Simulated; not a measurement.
**CaLa2Cl2: a trial structure relaxed**

The task: take a trial cell of CaLa2Cl2 to zero force and stress.

Method: DFT PBE, scalar-relativistic, plane waves, PAW.

## (1) Starting point

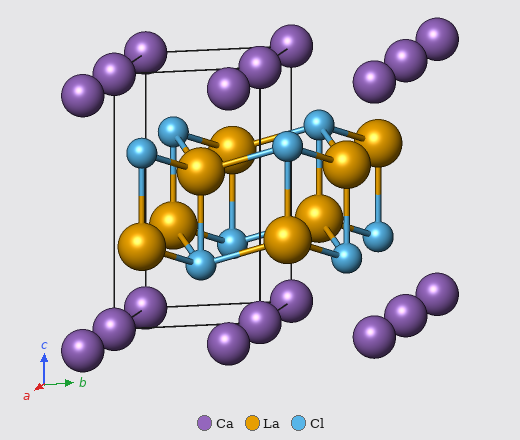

Start, viewed slightly off an axis; calcium purple, lanthanum amber, chlorine blue. 2×2×1 cells are drawn. Atoms on the faces are drawn again on the opposite ones.

Coordinates:

```cif
data_structure
_symmetry_space_group_name_H-M 'P 1'
_symmetry_Int_Tables_number 1
_cell_length_a 4.7955
_cell_length_b 4.7955
_cell_length_c 8.0512
_cell_angle_alpha 90.000
_cell_angle_beta 90.000
_cell_angle_gamma 120.000
_cell_volume 160.35
loop_
_atom_site_label
_atom_site_type_symbol
_atom_site_fract_x
_atom_site_fract_y
_atom_site_fract_z
_atom_site_occupancy
Ca1 Ca 0.00000 0.00000 0.00000 1
La1 La 0.66667 0.33333 0.37094 1
La2 La 0.33333 0.66667 0.62906 1
Cl1 Cl 0.33333 0.66667 0.26263 1
Cl2 Cl 0.66667 0.33333 0.73737 1
```

A structure generator made this guess: species swapped into a database cell of SrMg2As2 (P-3m1, No. 164), with Ca on the Sr sites, La on the Mg sites and Cl on the As sites. The dimensions are guesses.

## (2) The guess as it stands, on a coarse mesh

input.yaml reads:

```yaml
crystal:
  lattice:
    - [4.79551834, 0.0, 0.0]
    - [-2.39775917, 4.15304071, 0.0]
    - [0.0, 0.0, 8.05124268]
  atoms:
    - { symbol: Ca, position: [0.0, 0.0, 0.0] }
    - { symbol: La, position: [0.66666667, 0.33333333, 0.37093538] }
    - { symbol: La, position: [0.33333333, 0.66666667, 0.62906462] }
    - { symbol: Cl, position: [0.33333333, 0.66666667, 0.26262805] }
    - { symbol: Cl, position: [0.66666667, 0.33333333, 0.73737195] }
basis:
  ecutwfc: 420
kpoints:
  mp_grid: { grid: [6, 6, 2] }
hamiltonian:
  xc: pbe
scf:
  occupations: { method: gaussian, width: 0.1 }
  lower_state_search: "off"
output:
  forces: true
  stress: true
  eigenvalues: true
```

Command:

```bash
$ dft run input.yaml --threads 1 --pin off --max-ram 2560MiB --backend cpu --events-out ev --progress --plain --runs-dir out
```

Output, shortened:

```text
Warning: RAYON_NUM_THREADS=1 ignored (pool sized by the plan → 1); use --threads N
[...]
Pseudopotentials: kind: paw
Pseudopotential: Ca, paw, valence charge 10, recommended cutoff 420 eV (normal), Ca.paw
Pseudopotential: La, paw, valence charge 11, recommended cutoff 420 eV (normal), La.paw
Pseudopotential: Cl, paw, valence charge 7, recommended cutoff 420 eV (normal), Cl.paw
Functional definition: PBE
[...]
Crystal: 5 atoms, lattice volume = 160.348 Å³
Basis set: ecut = 420 eV, 3099 PW (Γ), exchange–correlation on 72×72×108 points (8 copies of the dense FFT grid, shifted against one another)
Bands: 28, of which v1, the nominal top of the filled ones, is band 23 counted from 1 (22 counted from 0)
[...]
SCF converged after 8 iterations
Free energy (F): -16479.979726 eV
[...]
E sigma→0 (E₀):  -16479.943804 eV
Entropy (-TS):   -0.071843 eV (-14.369 meV/atom)
Fermi energy:    8.551221 eV
[...]
--- Forces (eV/Å), atoms counted from 1 ---
  atom   1  Ca     0.00000000     0.00000000     0.00000000
  atom   2  La    -0.00000000     0.00000000    -0.79980220
  atom   3  La    -0.00000000    -0.00000000     0.79980220
  atom   4  Cl     0.00000000    -0.00000000     0.24090673
  atom   5  Cl    -0.00000000     0.00000000    -0.24090673
[...]
--- Stress (GPa, compression-positive) ---
        1.063015       0.000000       0.000000
        0.000000       1.063015       0.000000
       -0.000000       0.000000       1.237533
  P = ⅓ Tr σ = 1.1212 GPa (11.212 kbar)
--- Band table (eV; the first three rows and the last of 14) ---
[... band rows left out ...]
[...]
```

Wall time 2.9 s (1 thread of Intel Xeon 6975P-C (Granite Rapids), shared host); peak memory 0.45 GiB.

Read-out: pressure 1.1 GPa, largest force 0.80 eV/Å, gap on this mesh none (metal). A guess like this is first relaxed loosely on the coarse mesh.

## (3) Coarse relaxation

Changes to input.yaml since step 2:

```diff
@@ -24 +24,6 @@
   eigenvalues: true
+relax:
+  adjacent_minimum: "off"
+  f_tol: 0.04
+  max_steps: 70
+  cell: { stress_tol: 0.4 }
```

Command:

```bash
$ dft run input.yaml --threads 1 --pin off --max-ram 2560MiB --backend cpu --events-out ev --progress --plain --runs-dir out
```

Output:

```text
Warning: RAYON_NUM_THREADS=1 ignored (pool sized by the plan → 1); use --threads N
Engine: dft, x86_64-unknown-linux-gnu
Pseudopotentials: kind: paw
Pseudopotential: Ca, paw, valence charge 10, recommended cutoff 420 eV (normal), Ca.paw
Pseudopotential: La, paw, valence charge 11, recommended cutoff 420 eV (normal), La.paw
Pseudopotential: Cl, paw, valence charge 7, recommended cutoff 420 eV (normal), Cl.paw
Functional definition: PBE
  parameter kappa = 0.804
  parameter beta = 0.06672455060314922
  exchange = pbe_x(kappa = kappa, mu = beta*pi^2/3)
  correlation = pbe_c(beta = beta)
Crystal: 5 atoms, lattice volume = 160.348 Å³
Basis set: ecut = 420 eV, 3099 PW (Γ), exchange–correlation on 72×72×108 points (8 copies of the dense FFT grid, shifted against one another)
Bands: 28, of which v1, the nominal top of the filled ones, is band 23 counted from 1 (22 counted from 0)
Symmetry: 12 space group operations
Space group: P-3m1 (ITA 164), of the structure as read, at distance tolerance 5.4e-5 Å
k-points: 14 of 72
Non-local potential: Ca, projectors of the file, l = 0: 3, l = 1: 2, l = 2: 2
Non-local potential: La, projectors of the file, l = 0: 3, l = 1: 2, l = 2: 2, l = 3: 3
Non-local potential: Cl, projectors of the file, l = 0: 2, l = 1: 2, l = 2: 2
PAW form: soft (Blöchl's): semilocal exchange-correlation on the pseudo side does not see the compensation charge
PAW one-centre angular grid: Ca, 110 points (default); XC on 64 Gauss nodes
PAW one-centre angular grid: La, 590 points (default); XC on 64 Gauss nodes
PAW one-centre angular grid: Cl, 110 points (default); XC on 64 Gauss nodes
Initial density: superposition of atomic densities (neutral atoms: chi_scale 0, normalization atom), corrected by the library's trained network
Initial wavefunctions: pseudopotential atomic-orbital guess
Functional: x = pbe(κ = 0.804, μ = 0.2195149727645171), c = pbe(β = 0.06672455060314922)
SCF iter   1: F=—  HF=-16479.979025 eV  |F-HF|=—  |Δ(HF+E_count)|=         —  Δρ=4.20e-3  dr2=4.51e-2  ethr=1.77e-3  ⟨swp⟩=10.1  Hψ=2072  notcnv=0
preconditioner: auto → Kerker (q_TF=auto, 2.216 Å⁻¹)  [metal: Δε(μ)=0.022 eV  Ē_g=4.936 eV  σ=0.100 eV  W_gap=0.12  n_scr=34 (ndim 8)  ℏωp=12.4 eV  f_vac=0.000  D(μ)=14.11/eV (n_scr^D=148)]
SCF iter   2: F=—  HF=-16479.978786 eV  |F-HF|=—  |Δ(HF+E_count)|=   2.40e-4  Δρ=2.26e-3  dr2=1.14e-2  ethr=9.81e-5  ⟨swp⟩=3.1  Hψ=737  notcnv=0
SCF iter   3: F=—  HF=-16479.979518 eV  |F-HF|=—  |Δ(HF+E_count)|=   7.32e-4  Δρ=6.15e-4  dr2=9.01e-4  ethr=2.48e-5  ⟨swp⟩=2.2  Hψ=696  notcnv=0
SCF iter   4: F=—  HF=-16479.979687 eV  |F-HF|=—  |Δ(HF+E_count)|=   1.69e-4  Δρ=1.83e-4  dr2=8.79e-5  ethr=1.96e-6  ⟨swp⟩=2.0  Hψ=647  notcnv=0
SCF iter   5: F=—  HF=-16479.979724 eV  |F-HF|=—  |Δ(HF+E_count)|=   3.70e-5  Δρ=6.14e-5  dr2=9.41e-6  ethr=1.91e-7  ⟨swp⟩=2.1  Hψ=516  notcnv=0
SCF iter   6: F=—  HF=-16479.979726 eV  |F-HF|=—  |Δ(HF+E_count)|=   1.91e-6  Δρ=2.53e-5  dr2=2.91e-6  ethr=2.05e-8  ⟨swp⟩=2.0  Hψ=568  notcnv=0
SCF iter   7: F=—  HF=-16479.979726 eV  |F-HF|=—  |Δ(HF+E_count)|=   1.22e-7  Δρ=9.07e-6  dr2=3.94e-7  ethr=6.32e-9  ⟨swp⟩=2.5  Hψ=588  notcnv=0
SCF iter   8: F=-16479.979726 eV  HF=-16479.979726 eV  |F-HF|=7.15e-9  |Δ(HF+E_count)|=   9.33e-9  Δρ=2.03e-6  dr2=1.85e-8  ethr=2.17e-10  ⟨swp⟩=9.3  Hψ=1936  notcnv=0
SCF 1 converged in 8 iterations: F = -16479.979726 eV  dr2 = 1.85e-8
relax step   1: F+E_penalty+E_count = -16479.97972602 eV  Δ(F+E_penalty+E_count) = +0.000e0 eV  max|allowed force component| = 7.998e-1 eV/Å  Δτ_max = 0.0000 Å  P = +1.121 GPa  Ω = 160.348 Å³  (8 SCF iters, dr2 threshold 1.00e-7 eV, accepted)
Crystal: 5 atoms, lattice volume = 166.143 Å³
Basis set: ecut = 420 eV, 3237 PW (Γ), exchange–correlation on 72×72×108 points (8 copies of the dense FFT grid, shifted against one another)
Initial density: handed on by an earlier stage of this run
Initial wavefunctions: those handed on with the density
SCF iter   1: F=—  HF=-16481.442461 eV  |F-HF|=—  |Δ(HF+E_count)|=         —  Δρ=2.62e-2  dr2=1.28e1  ethr=3.10e-3  ⟨swp⟩=11.6  Hψ=2269  notcnv=0
preconditioner: auto → Kerker (q_TF=auto, 2.203 Å⁻¹)  [metal: Δε(μ)=0.016 eV  Ē_g=4.936 eV  σ=0.100 eV  W_gap=0.09  n_scr=34 (ndim 8)  ℏωp=12.2 eV  f_vac=0.000  D(μ)=12.45/eV (n_scr^D=134)]
SCF iter   2: F=—  HF=-16480.508114 eV  |F-HF|=—  |Δ(HF+E_count)|=   9.34e-1  Δρ=1.04e-2  dr2=1.74e0  ethr=3.10e-3  ⟨swp⟩=6.4  Hψ=930  notcnv=0
SCF iter   3: F=—  HF=-16480.308778 eV  |F-HF|=—  |Δ(HF+E_count)|=   1.99e-1  Δρ=3.91e-3  dr2=1.90e-1  ethr=3.10e-3  ⟨swp⟩=3.6  Hψ=576  notcnv=0
SCF iter   4: F=—  HF=-16480.289955 eV  |F-HF|=—  |Δ(HF+E_count)|=   1.88e-2  Δρ=1.50e-3  dr2=6.64e-3  ethr=4.13e-4  ⟨swp⟩=4.4  Hψ=677  notcnv=0
SCF iter   5: F=—  HF=-16480.290058 eV  |F-HF|=—  |Δ(HF+E_count)|=   1.02e-4  Δρ=4.28e-4  dr2=7.60e-4  ethr=1.44e-5  ⟨swp⟩=2.3  Hψ=563  notcnv=0
SCF iter   6: F=—  HF=-16480.290075 eV  |F-HF|=—  |Δ(HF+E_count)|=   1.68e-5  Δρ=1.60e-4  dr2=8.13e-5  ethr=1.65e-6  ⟨swp⟩=2.4  Hψ=653  notcnv=0
SCF iter   7: F=—  HF=-16480.290073 eV  |F-HF|=—  |Δ(HF+E_count)|=   1.19e-6  Δρ=4.41e-5  dr2=1.12e-5  ethr=1.77e-7  ⟨swp⟩=2.0  Hψ=570  notcnv=0
SCF iter   8: F=—  HF=-16480.290073 eV  |F-HF|=—  |Δ(HF+E_count)|=   6.15e-7  Δρ=1.43e-5  dr2=5.61e-7  ethr=2.44e-8  ⟨swp⟩=2.1  Hψ=625  notcnv=0
SCF iter   9: F=-16480.290073 eV  HF=-16480.290073 eV  |F-HF|=1.22e-9  |Δ(HF+E_count)|=   6.00e-8  Δρ=3.48e-6  dr2=3.10e-8  ethr=1.09e-9  ⟨swp⟩=12.5  Hψ=2554  notcnv=0
SCF 2 converged in 9 iterations: F = -16480.290073 eV  dr2 = 3.10e-8
relax step   2: F+E_penalty+E_count = -16480.29007294 eV  Δ(F+E_penalty+E_count) = -3.103e-1 eV  max|allowed force component| = 6.818e-1 eV/Å  Δτ_max = 0.1910 Å  P = +0.064 GPa  Ω = 166.143 Å³  energy of the carried Pulay correction = -1.640e-4 eV  (9 SCF iters, dr2 threshold 5.00e-7 eV, accepted)
Crystal: 5 atoms, lattice volume = 173.294 Å³
Basis set: ecut = 420 eV, 3369 PW (Γ), exchange–correlation on 72×72×108 points (8 copies of the dense FFT grid, shifted against one another)
SCF iter   1: F=—  HF=-16481.536536 eV  |F-HF|=—  |Δ(HF+E_count)|=         —  Δρ=2.37e-2  dr2=1.13e1  ethr=3.10e-3  ⟨swp⟩=13.4  Hψ=2436  notcnv=0
preconditioner: auto → Kerker (q_TF=auto, 2.187 Å⁻¹)  [metal: Δε(μ)=0.017 eV  Ē_g=4.783 eV  σ=0.100 eV  W_gap=0.10  n_scr=34 (ndim 8)  ℏωp=12.0 eV  f_vac=0.000  D(μ)=14.42/eV (n_scr^D=148)]
SCF iter   2: F=—  HF=-16480.691747 eV  |F-HF|=—  |Δ(HF+E_count)|=   8.45e-1  Δρ=1.02e-2  dr2=1.97e0  ethr=3.10e-3  ⟨swp⟩=5.7  Hψ=825  notcnv=0
SCF iter   3: F=—  HF=-16480.464549 eV  |F-HF|=—  |Δ(HF+E_count)|=   2.27e-1  Δρ=3.50e-3  dr2=1.69e-1  ethr=3.10e-3  ⟨swp⟩=3.9  Hψ=623  notcnv=0
SCF iter   4: F=—  HF=-16480.447956 eV  |F-HF|=—  |Δ(HF+E_count)|=   1.66e-2  Δρ=1.31e-3  dr2=5.95e-3  ethr=3.67e-4  ⟨swp⟩=3.7  Hψ=629  notcnv=0  defer=1
SCF iter   5: F=—  HF=-16480.448573 eV  |F-HF|=—  |Δ(HF+E_count)|=   6.18e-4  Δρ=4.02e-4  dr2=4.04e-4  ethr=1.29e-5  ⟨swp⟩=2.1  Hψ=585  notcnv=0
SCF iter   6: F=—  HF=-16480.448796 eV  |F-HF|=—  |Δ(HF+E_count)|=   2.23e-4  Δρ=1.45e-4  dr2=5.64e-5  ethr=8.79e-7  ⟨swp⟩=2.3  Hψ=705  notcnv=0
SCF iter   7: F=—  HF=-16480.448815 eV  |F-HF|=—  |Δ(HF+E_count)|=   1.87e-5  Δρ=4.03e-5  dr2=6.96e-6  ethr=1.23e-7  ⟨swp⟩=2.4  Hψ=698  notcnv=0
SCF iter   8: F=—  HF=-16480.448815 eV  |F-HF|=—  |Δ(HF+E_count)|=   1.67e-7  Δρ=1.22e-5  dr2=6.68e-7  ethr=1.51e-8  ⟨swp⟩=2.7  Hψ=680  notcnv=0
SCF iter   9: F=-16480.448815 eV  HF=-16480.448815 eV  |F-HF|=1.50e-9  |Δ(HF+E_count)|=   6.12e-8  Δρ=3.05e-6  dr2=2.15e-8  ethr=1.09e-9  ⟨swp⟩=13.6  Hψ=2643  notcnv=0
SCF 3 converged in 9 iterations: F = -16480.448815 eV  dr2 = 2.15e-8
relax step   3: F+E_penalty+E_count = -16480.44881528 eV  Δ(F+E_penalty+E_count) = -1.587e-1 eV  max|allowed force component| = 4.433e-1 eV/Å  Δτ_max = 0.1967 Å  P = -0.691 GPa  Ω = 173.294 Å³  energy of the carried Pulay correction = -3.585e-4 eV  (9 SCF iters, dr2 threshold 5.00e-7 eV, accepted)
[... 12 lines left out ...]
relax step   4: F+E_penalty+E_count = -16480.53213051 eV  Δ(F+E_penalty+E_count) = -8.332e-2 eV  max|allowed force component| = 1.972e-1 eV/Å  Δτ_max = 0.1066 Å  P = -0.245 GPa  Ω = 175.280 Å³  energy of the carried Pulay correction = -4.111e-4 eV  (7 SCF iters, dr2 threshold 5.00e-7 eV, accepted)
[... 12 lines left out ...]
relax step   5: F+E_penalty+E_count = -16480.58201267 eV  Δ(F+E_penalty+E_count) = -4.988e-2 eV  max|allowed force component| = 4.926e-2 eV/Å  Δτ_max = 0.0750 Å  P = +0.019 GPa  Ω = 179.336 Å³  energy of the carried Pulay correction = -5.165e-4 eV  (7 SCF iters, dr2 threshold 5.00e-7 eV, accepted)
[... 12 lines left out ...]
relax step   6: F+E_penalty+E_count = -16480.59525512 eV  Δ(F+E_penalty+E_count) = -1.324e-2 eV  max|allowed force component| = 1.064e-1 eV/Å  Δτ_max = 0.0722 Å  P = +0.164 GPa  Ω = 183.421 Å³  energy of the carried Pulay correction = -6.203e-4 eV  (7 SCF iters, dr2 threshold 4.26e-7 eV, accepted)
[... 12 lines left out ...]
relax step   7: F+E_penalty+E_count = -16480.59797613 eV  Δ(F+E_penalty+E_count) = -2.721e-3 eV  max|allowed force component| = 6.523e-3 eV/Å  Δτ_max = 0.0162 Å  P = +0.052 GPa  Ω = 184.079 Å³  energy of the carried Pulay correction = -6.367e-4 eV  (7 SCF iters, dr2 threshold 5.00e-7 eV, accepted)
Basis set: ecut = 420 eV, 3577 PW (Γ), exchange–correlation on 72×72×128 points (8 copies of the dense FFT grid, shifted against one another)
Initial wavefunctions: pseudopotential atomic-orbital guess (no wavefunctions were taken with the density)
iter 1 solved again at ethr=1.82e-6 eV; its pass at ethr=3.10e-3 eV (dr2=8.36e-4 eV) is discarded
SCF iter   1: F=—  HF=-16480.601720 eV  |F-HF|=—  |Δ(HF+E_count)|=         —  Δρ=1.85e-4  dr2=9.28e-6  ethr=1.82e-6  ⟨swp⟩=6.0  Hψ=3433  notcnv=0
preconditioner: auto → Kerker (q_TF=auto, 2.165 Å⁻¹)  [metal: Δε(μ)=0.024 eV  Ē_g=5.078 eV  σ=0.100 eV  W_gap=0.13  n_scr=36 (ndim 8)  ℏωp=11.6 eV  f_vac=0.000  D(μ)=8.13/eV (n_scr^D=68)]
SCF iter   2: F=—  HF=-16480.601760 eV  |F-HF|=—  |Δ(HF+E_count)|=   3.95e-5  Δρ=9.80e-5  dr2=2.60e-6  ethr=2.02e-8  ⟨swp⟩=2.2  Hψ=702  notcnv=0
SCF iter   3: F=—  HF=-16480.601791 eV  |F-HF|=—  |Δ(HF+E_count)|=   3.13e-5  Δρ=7.20e-6  dr2=1.57e-7  ethr=5.64e-9  ⟨swp⟩=2.2  Hψ=701  notcnv=0
SCF iter   4: F=—  HF=-16480.601791 eV  |F-HF|=—  |Δ(HF+E_count)|=   9.51e-9  Δρ=1.96e-6  dr2=9.52e-9  ethr=3.40e-10  ⟨swp⟩=2.2  Hψ=463  notcnv=0
SCF iter   5: F=-16480.601791 eV  HF=-16480.601791 eV  |F-HF|=4.47e-10  |Δ(HF+E_count)|=   5.33e-9  Δρ=4.03e-7  dr2=6.85e-10  ethr=6.96e-12  ⟨swp⟩=9.6  Hψ=1824  notcnv=0
SCF 8 converged in 5 iterations: F = -16480.601791 eV  dr2 = 6.85e-10
relax step   8: F+E_penalty+E_count = -16480.60179096 eV  Δ(F+E_penalty+E_count) = -3.815e-3 eV  max|allowed force component| = 6.263e-3 eV/Å  Δτ_max = 0.0000 Å  P = +0.093 GPa  Ω = 184.079 Å³  stress off target by 1.41e-1 GPa  SCF on the basis re-selected at this cell (its energy is not comparable with the rows above)  (5 SCF iters)
basis re-selected at this cell: Δ(F+E_penalty+E_count) = -3.815e-3 eV, ΔP = +0.041 GPa vs the last step (what re-selecting the basis moved, of the pressure what is left beyond the Pulay correction that the steps carried, after the strain that the cell walked since its last selection, with what the two solves' SCF thresholds leave and, on support functions, any second-order correction that the steps lacked; it is no measure of the basis error at this ecutwfc). The dense FFT grid was sized anew with the basis: this SCF ran on 36×36×64 points, the steps before it on 36×36×54, so part of this shift can come from that change (see relax.cell in the input reference). This SCF's stress stands 1.41e-1 GPa from its target on what of the cell is left free (relax.cell.stress_tol is 4.00e-1 GPa) and its largest allowed force component is 6.26e-3 eV/Å (relax.f_tol is 4.00e-2 eV/Å): within both
SCF converged after 5 iterations
Free energy (F): -16480.601791 eV
Harris-Foulkes:  -16480.601791 eV  (|F-HF|=4.47e-10)
Internal energy: -16480.561119 eV  (E = F + TS)
E sigma→0 (E₀):  -16480.581455 eV
Entropy (-TS):   -0.040672 eV (-8.134 meV/atom)
Fermi energy:    7.292579 eV
--- Per-component energies (eV) ---
  E_band       = -385.723984
  E_kinetic    = 981.958253
  E_local      = -2558.101016  (includes V_loc(G=0)·N_el)
  E_nonlocal   = 313.833000
  E_hartree    = 885.013541
  E_xc         = -627.094126
  E_vxc        = -706.499078  (∫ρ·V_xc dr)
  E_paw        = -13011.199559  (= ΣΔE_a)
  E_vpaw       = -186.942914  (= ΣTr[D̂ρ^β])
  E_aug_tail   = 0.000172  (compensation charges beyond the density's cutoff)
  E_ewald      = -2464.971383
  E_smearing   = -0.040672  (= −TS)
  E_closure    = 0.000000  (closes the sum)
  Σ components = -16480.601791   (vs F -16480.601791, Δ=0.00e0)
--- Forces (eV/Å), atoms counted from 1 ---
  atom   1  Ca     0.00000000     0.00000000     0.00000000
  atom   2  La     0.00000000     0.00000000     0.00038920
  atom   3  La     0.00000000    -0.00000000    -0.00038920
  atom   4  Cl    -0.00000000    -0.00000000    -0.00626336
  atom   5  Cl    -0.00000000     0.00000000     0.00626336
  max |Σ_I F_I| component: 3.70e-17 eV/Å
--- Stress (GPa, compression-positive) ---
        0.068899      -0.000000       0.000000
       -0.000000       0.068899       0.000000
        0.000000       0.000000       0.140536
  P = ⅓ Tr σ = 0.0928 GPa (0.928 kbar)
--- Band table (eV; the first three rows and the last of 14) ---
  k-point 0: bands = ["-35.7181", "-26.2045", "-26.1315", "-16.6758", "-16.6647", "-16.6647", "-10.9282", "-10.7846", "-10.0674", "-10.0674", "-9.9297", "-9.8998", "-9.8998", "-9.3734", "0.7054", "0.7054", "0.8697", "0.8697", "1.0692", "1.3198", "4.8087", "6.9531", "7.4274", "7.4274", "7.6303", "8.3951", "8.3951", "8.4364"]
  k-point 1: bands = ["-35.7181", "-26.2045", "-26.1315", "-16.6758", "-16.6647", "-16.6647", "-10.9302", "-10.7848", "-10.0673", "-10.0673", "-9.9264", "-9.9000", "-9.9000", "-9.3735", "0.7023", "0.7023", "0.8729", "0.8729", "0.9733", "1.3597", "5.3395", "6.4464", "7.5662", "7.5662", "7.7091", "8.0953", "8.2951", "8.2951"]
  k-point 2: bands = ["-35.7181", "-26.1973", "-26.1329", "-16.6756", "-16.6667", "-16.6652", "-11.2151", "-11.0895", "-10.0899", "-10.0254", "-9.9061", "-9.8626", "-9.4365", "-9.2647", "0.6662", "0.8394", "0.8416", "1.0037", "1.0512", "1.2841", "5.0787", "7.2699", "7.3189", "7.4218", "7.8174", "8.2247", "8.2983", "8.3910"]
  k-point 13: bands = ["-35.7178", "-26.1550", "-26.1550", "-16.6747", "-16.6705", "-16.6705", "-11.7205", "-11.7205", "-10.2308", "-9.9762", "-9.8451", "-9.8451", "-8.6639", "-8.6639", "0.6901", "0.6901", "1.0700", "1.0700", "1.4733", "1.6143", "6.2720", "6.4937", "6.5348", "7.4482", "7.4482", "8.1643", "8.1643", "8.2154"]
--- Relaxed structure (7 steps of the walk, 7 accepted, 1 SCFs on fresh bases) ---
  F+E_penalty+E_count = -16480.60179096 eV   max|allowed force component| = 6.263e-3 eV/Å   (the final SCF, on the basis selected at the relaxed cell)
  cell:  # Å, volume = 184.0793 Å³
    - [4.839213915335196, 0.0, 0.0]
    - [-2.419606957667598, 4.190882185027437, 4.0241829573288594e-33]
    - [0.0, 7.801434142656346e-33, 9.07663142807793]
  atoms:
    - { symbol: Ca, position: [-2.130328534512801e-34, 2.31869861099896e-36, 3.4473654215610998e-19] }
    - { symbol: La, position: [0.6666666666666666, 0.33333333333333337, 0.3497125944792528] }
    - { symbol: La, position: [0.33333333333333337, 0.6666666666666667, 0.6502874055207473] }
    - { symbol: Cl, position: [0.33333333333333337, 0.6666666666666667, 0.3269072529667291] }
    - { symbol: Cl, position: [0.6666666666666666, 0.33333333333333337, 0.673092747033271] }
```

It took 23 s on 1 thread of Intel Xeon 6975P-C (Granite Rapids), shared host; peak memory 0.49 GiB.

The steps of the relaxation:

| step | E - E(step 1) (eV/cell) | largest force component (eV/Å) | pressure (GPa) | volume (Å³) |
| --- | --- | --- | --- | --- |
| 1 | 0.0000 | 0.7998 | 1.12 | 160.35 |
| 2 | -0.3103 | 0.6818 | 0.06 | 166.14 |
| 3 | -0.4691 | 0.4433 | -0.69 | 173.29 |
| 4 | -0.5524 | 0.1972 | -0.25 | 175.28 |
| 5 | -0.6023 | 0.0493 | 0.02 | 179.34 |
| 6 | -0.6155 | 0.1064 | 0.16 | 183.42 |
| 7 | -0.6182 | 0.0065 | 0.05 | 184.08 |
| 8 | -0.6221 | 0.0063 | 0.09 | 184.08 |

Step 1 is the start. Step 8 repeats the geometry before it on a plane-wave basis chosen anew for that cell, so its energy need not be comparable with the rows above.

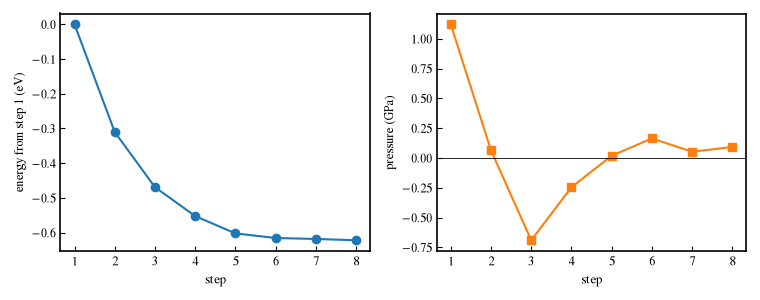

Energy and pressure along the relaxation.

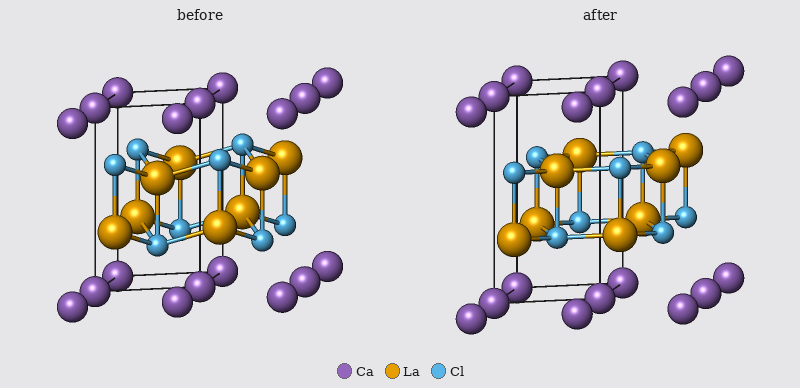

Before and after, at one scale.

|  | before | after | change |
| --- | --- | --- | --- |
| a (Å) | 4.796 | 4.839 | +0.9 % |
| b (Å) | 4.796 | 4.839 | +0.9 % |
| c (Å) | 8.051 | 9.077 | +12.7 % |
| volume (Å³/atom) | 32.07 | 36.82 | +14.8 % |
| shortest distance (Å) | 2.903 | 2.802 | -3.5 % |
| space group (0.01 Å) | P-3m1 | P-3m1 | same |

Forces and stress were held to the start's 12 operations: a distortion of lower symmetry was not tested.

(Continued in part 2 of 2.)
